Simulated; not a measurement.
# Cis-HfF2(guanMe)2 (C₁₀H₂₄F₂HfN₆): a spread of methods and bases, part 2 of 2

Gaussian basis; the settings change from run to run. Earlier steps stand in the parts before.

## 4. rPW86-PBE/def2-mTZVP

This run has density fitting with def2-universal-jkfit, relativity set to none.

Input file in.yaml:

```yaml
crystal:
  periodic: [false, false, false]
  atoms:
    - {symbol: Hf, position_ang: [1.322193, -0.001804, 1.320370]}
    - {symbol: F, position_ang: [1.315556, -0.655032, 3.155077]}
    - {symbol: F, position_ang: [3.158303, 0.647668, 1.315142]}
    - {symbol: N, position_ang: [-0.892242, 0.444294, 1.199732]}
    - {symbol: C, position_ang: [-2.035045, -0.225377, 0.627002]}
    - {symbol: C, position_ang: [-0.700175, 1.764636, 1.100239]}
    - {symbol: N, position_ang: [-1.720829, 2.678118, 0.970007]}
    - {symbol: C, position_ang: [-3.005808, 2.472508, 1.605003]}
    - {symbol: C, position_ang: [-1.557319, 3.907471, 0.224139]}
    - {symbol: N, position_ang: [0.603735, 2.095741, 1.135908]}
    - {symbol: C, position_ang: [1.096493, 3.377093, 1.591480]}
    - {symbol: H, position_ang: [-2.506085, 0.363072, -0.184649]}
    - {symbol: H, position_ang: [-2.822075, -0.457902, 1.369844]}
    - {symbol: H, position_ang: [-1.711541, -1.190914, 0.200517]}
    - {symbol: H, position_ang: [-2.940324, 1.634927, 2.310940]}
    - {symbol: H, position_ang: [-3.284221, 3.377509, 2.176325]}
    - {symbol: H, position_ang: [-3.815513, 2.265670, 0.878938]}
    - {symbol: H, position_ang: [-0.652139, 3.851114, -0.393266]}
    - {symbol: H, position_ang: [-1.489493, 4.800451, 0.874228]}
    - {symbol: H, position_ang: [-2.421803, 4.044283, -0.451083]}
    - {symbol: H, position_ang: [2.074343, 3.231436, 2.075605]}
    - {symbol: H, position_ang: [1.256724, 4.098690, 0.769150]}
    - {symbol: H, position_ang: [0.417892, 3.849523, 2.325995]}
    - {symbol: N, position_ang: [1.128431, -2.097911, 0.599517]}
    - {symbol: C, position_ang: [1.573679, -3.382729, 1.092456]}
    - {symbol: C, position_ang: [1.097900, -1.765312, -0.704017]}
    - {symbol: N, position_ang: [0.964191, -2.676816, -1.726032]}
    - {symbol: C, position_ang: [0.210133, -3.901542, -1.565669]}
    - {symbol: C, position_ang: [1.603879, -2.474050, -3.009144]}
    - {symbol: N, position_ang: [1.205903, -0.445324, -0.894574]}
    - {symbol: C, position_ang: [0.639620, 0.228983, -2.037931]}
    - {symbol: H, position_ang: [2.306068, -3.860194, 0.415080]}
    - {symbol: H, position_ang: [0.745806, -4.098410, 1.250726]}
    - {symbol: H, position_ang: [2.056848, -3.241070, 2.071357]}
    - {symbol: H, position_ang: [-0.409026, -3.842302, -0.661864]}
    - {symbol: H, position_ang: [-0.463970, -4.033063, -2.431864]}
    - {symbol: H, position_ang: [0.854347, -4.798745, -1.497377]}
    - {symbol: H, position_ang: [2.314511, -1.640666, -2.941133]}
    - {symbol: H, position_ang: [0.881201, -2.262374, -3.820644]}
    - {symbol: H, position_ang: [2.170662, -3.382177, -3.286721]}
    - {symbol: H, position_ang: [0.218883, 1.197013, -1.714433]}
    - {symbol: H, position_ang: [1.385355, 0.457233, -2.823476]}
    - {symbol: H, position_ang: [-0.175026, -0.353730, -2.510908]}
basis:
  gaussian: {orbitals: def2-mTZVP, fitting: {mean_field: def2-universal-jkfit}}
hamiltonian: {xc: {name: rPW86-PBE}, pseudopotentials: {relativity: none}}
output: {forces: true}
```

On the command line:

```bash
$ dft run in.yaml --threads 2 --pin off --events-out ev --progress --plain --max-ram 32768MiB --backend cuda --devices 0, --max-vram 18GiB
```

What it wrote, shortened:

```text
Functional definition: rPW86-PBE
  name "rPW86-PBE"
  cite "Murray, Lee & Langreth, J. Chem. Theory Comput. 5, 2754 (2009) doi:10.1021/ct900365q"
  cite "Perdew, Burke & Ernzerhof, Phys. Rev. Lett. 77, 3865 (1996) doi:10.1103/PhysRevLett.77.3865"
  parent pbe
[...]
2025 factors; integrals over basis functions are off by at most 1.6e0 eV
[...]
mean field -26511.97920707 eV, -974.2972653947 hartree, gradient 3.0e-5 eV, S^2 0.000000; 0 other end points of the search recorded, 0 dependent functions left out
[...]
reference -26511.97942930 eV, -974.2972735616 hartree; 78, 78 occupied and 372, 372 virtual orbitals, 2025 factors
Total energy: -26511.97942930 eV, -974.2972735616 hartree
Atom 0 at     1.322193    -0.001804     1.320370 Å, force    -0.071793     0.000592    -0.073294 eV/Å
Atom 1 at     1.315556    -0.655032     3.155077 Å, force     0.016683    -0.206847     0.638283 eV/Å
[...]
Atom 33 at     2.056848    -3.241070     2.071357 Å, force    -0.069720    -0.037519    -0.148200 eV/Å
Atom 34 at    -0.409026    -3.842302    -0.661864 Å, force     0.083494    -0.055493    -0.168826 eV/Å
Atom 35 at    -0.463970    -4.033063    -2.431864 Å, force     0.093178    -0.002710     0.137778 eV/Å
Atom 36 at     0.854347    -4.798745    -1.497377 Å, force    -0.107641     0.120889    -0.013231 eV/Å
Atom 37 at     2.314511    -1.640666    -2.941133 Å, force    -0.112896    -0.162400    -0.060045 eV/Å
Atom 38 at     0.881201    -2.262374    -3.820644 Å, force     0.123967    -0.038601     0.121073 eV/Å
Atom 39 at     2.170662    -3.382177    -3.286721 Å, force    -0.086117     0.146350     0.018685 eV/Å
Atom 40 at     0.218883     1.197013    -1.714433 Å, force     0.073699    -0.178150    -0.081508 eV/Å
Atom 41 at     1.385355     0.457233    -2.823476 Å, force    -0.102428    -0.025181     0.117289 eV/Å
Atom 42 at    -0.175026    -0.353730    -2.510908 Å, force     0.116929     0.131542     0.049926 eV/Å
Dipole moment:    -1.044479     0.002470    -1.042166 e Å
```

Run time: 14 s. Hardware: 1 × H100 (card shared with other runs) with 2 threads of AMD EPYC 7R13, shared host.

Largest force 0.671 eV/Å, dipole 7.09 D.

## 5. PBE-QIDH/def2-SVPD

This run has density fitting with def2-universal-jkfit, a point charge of 0.50 e beside it.

in.yaml: that of step 4 with these lines changed.

```diff
@@ -47,4 +47,5 @@
 basis:
-  gaussian: {orbitals: def2-mTZVP, fitting: {mean_field: def2-universal-jkfit}}
-hamiltonian: {xc: {name: rPW86-PBE}, pseudopotentials: {relativity: none}}
+  gaussian: {orbitals: def2-SVPD, fitting: {mean_field: def2-universal-jkfit}, point_charges: [{charge: 0.50, position_ang: [5.748, 0.558, -0.705]}]}
+hamiltonian: {xc: {name: PBE-QIDH}}
+scf: {omitted_lower_state_checks: [starts]}
 output: {forces: true}
```

Launched as before.

What it wrote, shortened:

```text
Functional definition: PBE-QIDH
  name "PBE-QIDH"
  cite "Brémond, Sancho-García, Pérez-Jiménez & Adamo, J. Chem. Phys. 141, 031101 (2014) doi:10.1063/1.4890314"
  cite "Perdew, Burke & Ernzerhof, Phys. Rev. Lett. 77, 3865 (1996) doi:10.1103/PhysRevLett.77.3865"
[...]
2025 factors; integrals over basis functions are off by at most 2.3e-1 eV
[...]
mean field -26360.11229422 eV, -968.7162592869 hartree, gradient 4.6e-6 eV, S^2 0.000000; 0 other end points of the search recorded, 0 dependent functions left out
18 core orbitals not correlated: weight in the atoms' cores, before any rotation towards them, 1.000 or more for the frozen orbitals, at most 0.000 for the correlated occupied ones
reference -26360.11231988 eV, -968.7162602296 hartree; 60, 60 occupied and 515, 515 virtual orbitals, 2025 factors
second order -99.14573357 eV of doubles, -0.00000000 eV of singles
[...]
Atom 34 at    -0.409026    -3.842302    -0.661864 Å, force     0.136097     0.001548    -0.189168 eV/Å
Atom 35 at    -0.463970    -4.033063    -2.431864 Å, force     0.195227     0.070772     0.228616 eV/Å
Atom 36 at     0.854347    -4.798745    -1.497377 Å, force    -0.132470     0.265622    -0.018259 eV/Å
Atom 37 at     2.314511    -1.640666    -2.941133 Å, force    -0.175147    -0.159120    -0.010121 eV/Å
Atom 38 at     0.881201    -2.262374    -3.820644 Å, force     0.177992    -0.055021     0.256162 eV/Å
Atom 39 at     2.170662    -3.382177    -3.286721 Å, force    -0.177558     0.221785     0.099097 eV/Å
Atom 40 at     0.218883     1.197013    -1.714433 Å, force     0.102809    -0.291587    -0.053971 eV/Å
Atom 41 at     1.385355     0.457233    -2.823476 Å, force    -0.160265    -0.080881     0.197810 eV/Å
Atom 42 at    -0.175026    -0.353730    -2.510908 Å, force     0.239696     0.148734     0.164753 eV/Å
Dipole moment:    -1.428135    -0.054524    -1.064059 e Å
Checks for a lower state left out: starts
```

Run time: 25 s. Hardware: 1 × H100 (card shared with other runs) with 2 threads of AMD EPYC 7R13, shared host; peak host memory 4.7 GiB.

Largest force 1.155 eV/Å, dipole 8.56 D.

## 6. All runs side by side

| level | charge | multiplicity | geometry | functions | energy (eV) | time |
| --- | --- | --- | --- | --- | --- | --- |
| PBE0/def2-mTZVP | 1 | 2 | relaxed | 450 | -26420.434 | 14 s |
| revPBE/def2-mTZVP | 0 | 1 | shaken | 450 | -26399.563 | 11 s |
| rPW86-PBE/def2-mTZVP | 0 | 1 | relaxed | 450 | -26511.979 | 14 s |
| PBE-QIDH/def2-SVPD | 0 | 1 | relaxed, point charge | 593 | -26393.161 | 25 s |

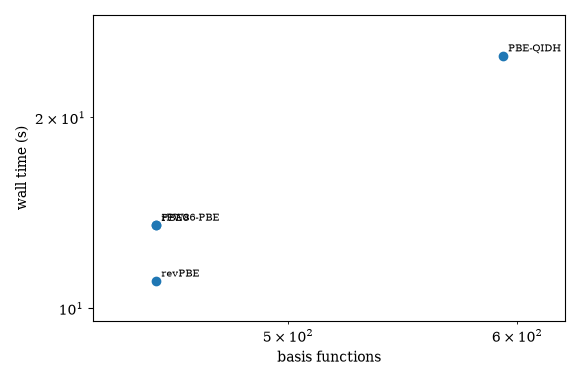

Wall time against the number of basis functions (shared host).

## 7. Results

What follows sums up all 2 parts.

```
quantity                     value
    runs                         4
quickest   revPBE/def2-mTZVP, 11 s
 slowest  PBE-QIDH/def2-SVPD, 25 s
```

In words: The runs differ in state or geometry as well as level, so their energies can't be set against each other. Run time spans a factor of 2, from revPBE/def2-mTZVP to PBE-QIDH/def2-SVPD. The jobs differ in tasks and options as well as level. At the r2SCAN-D4/def2-SVP geometry and in the same state, runs without warnings or point charges leave forces up to 0.67 eV/Å (rPW86-PBE/def2-mTZVP), against 139.9 eV/Å where the atoms were moved.
